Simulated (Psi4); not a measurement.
**CH3Cl (chloromethane): r2SCAN/def2-TZVPP**

What is the vertical ionisation energy of CH3Cl (chloromethane) at r2SCAN/def2-TZVPP? 

The calculation is run with Psi4 1.11.

1 further run of the same task is left out (it didn't finish).

**Experimental background.**

From NIST CCCBDB, for the gas: vertical ionisation energy 11.29 eV; dipole moment 1.87 D.

The runs below are set against these values where they give the same quantity.

## (1) The structure to begin with

The species is CH3Cl (5 atoms), meant as a singlet with charge 0. As SMILES, `CCl`. The shape is that of a PBE0-D4/def2-TZVP optimisation.

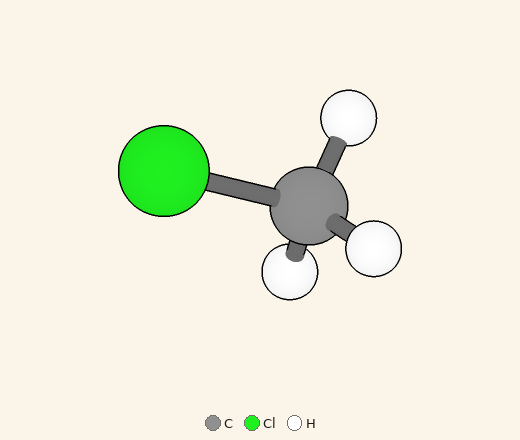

The structure, seen from a chosen angle (carbon grey, chlorine green, hydrogen white).

## (2) The energy at r2SCAN/def2-TZVPP

Contents of run.py:

```python
import psi4

psi4.set_memory(1600000000)
psi4.set_num_threads(1)
psi4.set_output_file('output.dat', False)

geom = psi4.geometry("""
0 1
C     -0.22846789     0.01889726     0.09694295
Cl     2.77676357    -0.54953236    -1.27084082
H     -0.53819400    -1.35191007     1.59625166
H     -1.66295899    -0.18349241    -1.36079178
H     -0.25284536     1.92695373     0.86001436
units au
symmetry c1
""")

psi4.set_options({
    'basis': 'def2-TZVPP',
    'reference': 'rks',
    'puream': True,
    'e_convergence': 1e-09,
    'd_convergence': 1e-08,
    'scf_type': 'pk',
    'dft_radial_points': 99,
    'dft_spherical_points': 590,
})

E, wfn = psi4.energy('R2SCAN', return_wfn=True)
psi4.oeprop(wfn, 'MAYER_INDICES', 'WIBERG_LOWDIN_INDICES', 'MULLIKEN_CHARGES', title='R2SCAN')
print(f'R2SCAN energy: {E:.10f} Eh')
for k, v in sorted(psi4.core.scalar_variables().items()):
    print(f'{k:45s} {v:18.10f}')
```

The run is started by

```console
$ python run.py
```

output.dat:

```text
[...]
  Running in c1 symmetry.
[...]
  Nuclear repulsion =   51.538287124093053
[...]
  Multiplicity = 1
[...]
  Nalpha       = 13
  Nbeta        = 13
[...]
    Number of basis functions: 115
[...]
   @RKS iter   1:  -499.86784902419265   -1.14891e-01   5.89556e-03 DIIS/ADIIS
[...]
   @RKS iter  10:  -500.07980747026841   -9.54969e-12   5.34472e-09 DIIS
[...]
    Orbital Energies [Eh]
    ---------------------
    Doubly Occupied:
       1A   -101.176486     2A    -10.090296     3A     -9.353072
       4A     -7.097485     5A     -7.087849     6A     -7.087849
       7A     -0.816259     8A     -0.643086     9A     -0.420094
      10A     -0.420071    11A     -0.391234    12A     -0.268803
      13A     -0.268798
[...]
  @RKS Final Energy:  -500.07980747026841
   => Energetics <=
    Nuclear Repulsion Energy =             51.5382871240930527
    One-Electron Energy =                -790.8636739550431685
    Two-Electron Energy =                 273.9883618044780178
    DFT Exchange-Correlation Energy =     -34.7427824437962514
    Empirical Dispersion Energy =           0.0000000000000000
    VV10 Nonlocal Energy =                  0.0000000000000000
    Total Energy =                       -500.0798074702684062
[...]
 Multipole Moments:
 ------------------------------------------------------------------------------------
     Multipole            Electronic (a.u.)      Nuclear  (a.u.)        Total (a.u.)
 ------------------------------------------------------------------------------------
 L = 1.  Multiply by 2.5417464519 to convert [e a0] to [Debye]
 Dipole X            :          3.7295403           -4.4075765           -0.6780361
 Dipole Y            :         -0.7055762            0.8338383            0.1282621
 Dipole Z            :         -1.6973045            2.0058950            0.3085906
 Magnitude           :                                                    0.7559182
[...]
  Mulliken Charges: (a.u.)
   Center  Symbol    Alpha    Beta     Spin     Total
       1     C     3.05060  3.05060  0.00000 -0.10119
       2    CL     8.58834  8.58834  0.00000 -0.17667
       3     H     0.45368  0.45368  0.00000  0.09263
       4     H     0.45369  0.45369  0.00000  0.09262
       5     H     0.45369  0.45369  0.00000  0.09262
   Total alpha = 13.00000, Total beta = 13.00000, Total charge =  0.00000
  Mayer Bond Indices:
[...]
```

On the terminal:

```text
R2SCAN energy: -500.0798074703 Eh
CURRENT ENERGY                                   -500.0798074703
CURRENT REFERENCE ENERGY                         -500.0798074703
DD SOLVATION ENERGY                                 0.0000000000
DFT FUNCTIONAL TOTAL ENERGY                      -500.0798074703
DFT TOTAL ENERGY                                 -500.0798074703
DFT VV10 ENERGY                                     0.0000000000
DFT XC ENERGY                                     -34.7427824438
GRID ELECTRONS ALPHA                               13.0000000269
GRID ELECTRONS BETA                                13.0000000269
GRID ELECTRONS TOTAL                               26.0000000538
NUCLEAR REPULSION ENERGY                           51.5382871241
ONE-ELECTRON ENERGY                              -790.8636739550
PCM POLARIZATION ENERGY                             0.0000000000
PE ENERGY                                           0.0000000000
SCF ITERATION ENERGY                             -500.0798074703
SCF ITERATIONS                                     10.0000000000
SCF TOTAL ENERGY                                 -500.0798074703
TWO-ELECTRON ENERGY                               273.9883618045
XC GRID RADIAL POINTS                              99.0000000000
XC GRID SPHERICAL POINTS                          590.0000000000
XC GRID TOTAL POINTS                           277706.0000000000
```

Wall time 51 s (1 thread of Intel Xeon Platinum 8259CL at 2.50GHz (Skylake/Cascade Lake), shared host); peak memory 0.68 GiB.

## (3) The doublet cation: energy and gradient at U-r2SCAN/def2-TZVPP

Contents of ch3cl.inp:

```
memory 1600 mb

molecule {
  1 2
  C     -0.120900     0.010000     0.051300
  Cl     1.469400    -0.290800    -0.672500
  H     -0.284800    -0.715400     0.844700
  H     -0.880000    -0.097100    -0.720100
  H     -0.133800     1.019700     0.455100
  symmetry c1
  no_reorient
  no_com
}

set globals {
  basis def2-TZVPP
  reference uks
  puream true
  e_convergence 1e-09
  d_convergence 1e-08
  scf_type pk
  dft_radial_points 99
  dft_spherical_points 590
  maxiter 100
}

energy_value, wavefunction = gradient('r2scan', return_wfn=True)
```

The run is started by

```console
$ psi4 ch3cl.inp ch3cl.out -n 1
```

ch3cl.out:

```text
[...]
  Running in c1 symmetry.
[...]
  Nuclear repulsion =   51.538287153676670
[...]
  Multiplicity = 2
[...]
  Nalpha       = 13
  Nbeta        = 12
[...]
    Number of basis functions: 115
[...]
   @UKS iter   1:  -499.43017683291038    3.22780e-01   5.98001e-03 DIIS/ADIIS
[...]
   @UKS iter  22:  -499.66971080270173    9.09495e-12   1.96303e-09 DIIS
[...]
   @S^2 Observed:                7.555683109E-01
[...]
    Orbital Energies [Eh]
    ---------------------
    Alpha Occupied:
       1A   -101.570187     2A    -10.366802     3A     -9.738474
       4A     -7.490023     5A     -7.478786     6A     -7.469127
       7A     -1.164209     8A     -0.937477     9A     -0.723764
      10A     -0.703970    11A     -0.692653    12A     -0.628739
      13A     -0.586180
    Alpha Virtual:
      14A     -0.288042    15A     -0.146289    16A     -0.120199
      17A     -0.109535    18A     -0.038250    19A     -0.001780
      20A      0.006337    21A      0.022111    22A      0.037644
      23A      0.068657    24A      0.086888    25A      0.098798
[...]
  @UKS Final Energy:  -499.66971080270173
   => Energetics <=
    Nuclear Repulsion Energy =             51.5382871536766700
    One-Electron Energy =                -782.1951248852242315
    Two-Electron Energy =                 265.3885777649422835
    DFT Exchange-Correlation Energy =     -34.4014508360965010
    Empirical Dispersion Energy =           0.0000000000000000
    VV10 Nonlocal Energy =                  0.0000000000000000
    Total Energy =                       -499.6697108027017293
[...]
 Multipole Moments:
 ------------------------------------------------------------------------------------
     Multipole            Electronic (a.u.)      Nuclear  (a.u.)        Total (a.u.)
 ------------------------------------------------------------------------------------
 L = 1.  Multiply by 2.5417464519 to convert [e a0] to [Debye]
 Dipole X            :        -42.3619333           43.3801750            1.0182417
 Dipole Y            :          8.6592000           -8.8371153           -0.1779153
 Dipole Z            :         19.4194370          -19.9271620           -0.5077250
 Magnitude           :                                                    1.1516313
[...]
  -Total Gradient:
     Atom            X                  Y                   Z
    ------   -----------------  -----------------  -----------------
       1       -0.011193741066     0.023112573903    -0.014937580721
       2        0.013732291082    -0.005210034737    -0.003754393568
       3       -0.003470964152     0.001672027639     0.000648183066
       4        0.003216402730    -0.006011824441     0.012905535148
       5       -0.001856441546    -0.013618221340     0.004919344527
[...]
```

Wall time 2.6 min (1 thread of Intel Xeon Platinum 8259CL at 2.50GHz (Skylake/Cascade Lake), shared host); peak memory 0.68 GiB.

## (4) Outcome

At r2SCAN/def2-TZVPP:

| quantity | value |
| --- | --- |
| singlet CH3Cl: total energy | -500.07981 Eh |
| singlet CH3Cl: dipole moment | 1.92 D |
| singlet CH3Cl: HOMO energy | -7.31 eV |
| singlet CH3Cl: LUMO energy | 0.16 eV |
| singlet CH3Cl: HOMO–LUMO gap | 7.47 eV |
| doublet cation: total energy | -499.66971 Eh |
| doublet cation: HOMO energy (highest over α and β) | -15.61 eV |
| doublet cation: LUMO energy (lowest over α and β) | -14.80 eV |
| doublet cation: ⟨S²⟩ | 0.756 |
| doublet cation: largest force on an atom | 1.528 eV/Å |
| vertical ionisation energy (to the doublet cation) | 11.159 eV |

In words: Removing an electron at fixed nuclei costs 11.16 eV (257 kcal/mol). The negative HOMO energy of the first species, 7.31 eV, lies 3.84 eV below that difference. The measured vertical value is 11.29 eV (NIST CCCBDB): this level is 0.13 eV (1.2 %) too low. At r2SCAN/def2-TZVPP: Experiment gives 1.87 D for the dipole moment (NIST CCCBDB), so the computed value is 0.05 D (2.7 %) too high.
